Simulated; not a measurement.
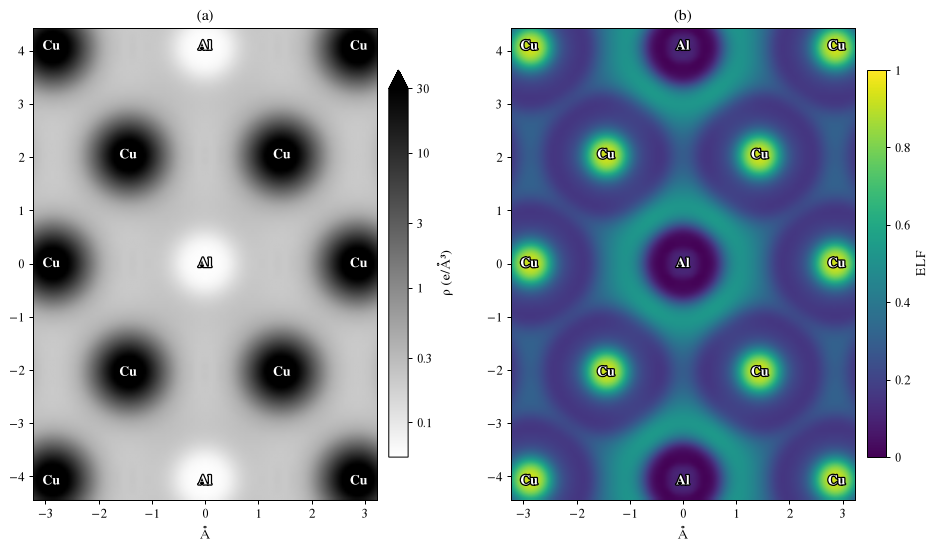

Figure 1: AlCu$_{3}$. (a) valence pseudo-density; (b) ELF on the (011) plane of the conventional cell.

Space group Fm-3m; a structure from a database of computed crystals, not necessarily the ambient phase; computed without spin polarisation.

All numbers below come from an electronic-structure code, DFT r2SCAN, scalar-relativistic, plane waves, PAW.

In a PAW calculation such maps are meaningful between the atoms, not at the nuclei.

Input file:

```
crystal:
  lattice:
    - [0.0, 2.888010988, 2.888010988]
    - [2.888010988, 0.0, 2.888010988]
    - [2.888010988, 2.888010988, 0.0]
  atoms:
    - { symbol: Al, position: [0.0, 0.0, 0.0] }
    - { symbol: Cu, position: [0.5, 0.5, 0.5] }
    - { symbol: Cu, position: [0.25, 0.25, 0.25] }
    - { symbol: Cu, position: [0.75, 0.75, 0.75] }
basis:
  ecutwfc: 500
kpoints:
  mp_grid: { grid: [12, 12, 12] }
hamiltonian:
  xc: r2scan
scf:
  occupations: { method: gaussian, width: 0.1 }
output:
  forces: true
  stress: true
  eigenvalues: true
  populations: true
  write_density: true
  write_potential: true
  elf: true
  volumetric_format: npy
```

Run with:

```sh
dft run input.yaml --threads 1 --pin off --max-ram 2560MiB --backend cpu --events-out ev --progress --plain --runs-dir out
```

Below, planes, directions and counts refer to the conventional cell (a = 5.78 Å, b = 5.78 Å, c = 5.78 Å, α = 90.00°, β = 90.00°, γ = 90.00°).

Question: Interpret the plot.

Answer: The plane passes through Al and Cu nuclei. Al–Cu (2.50 Å): the density is about 0.28 e/Å³ at the midpoint; the ELF is about 0.40 at the midpoint. Cu–Cu (2.50 Å): ρ at the midpoint is about 0.29 e/Å³; the ELF is about 0.20 at the midpoint; no localised pair shows between them. Between the atoms the lowest density in this plane is 0.21 e/Å³. The features right at Cu lie inside the PAW spheres, where the map follows smoothed inner orbitals and isn't to be read closely.

Question: Does the calculation make it a metal, or give it a gap?

Answer: It is gapless in this calculation (a metal or semimetal).

The r2SCAN single point behind this (4 atoms in its input) needed 22 s on one thread of Arm Neoverse V1, with a peak memory of 0.5 GiB. The host was shared, and the program was a development build.
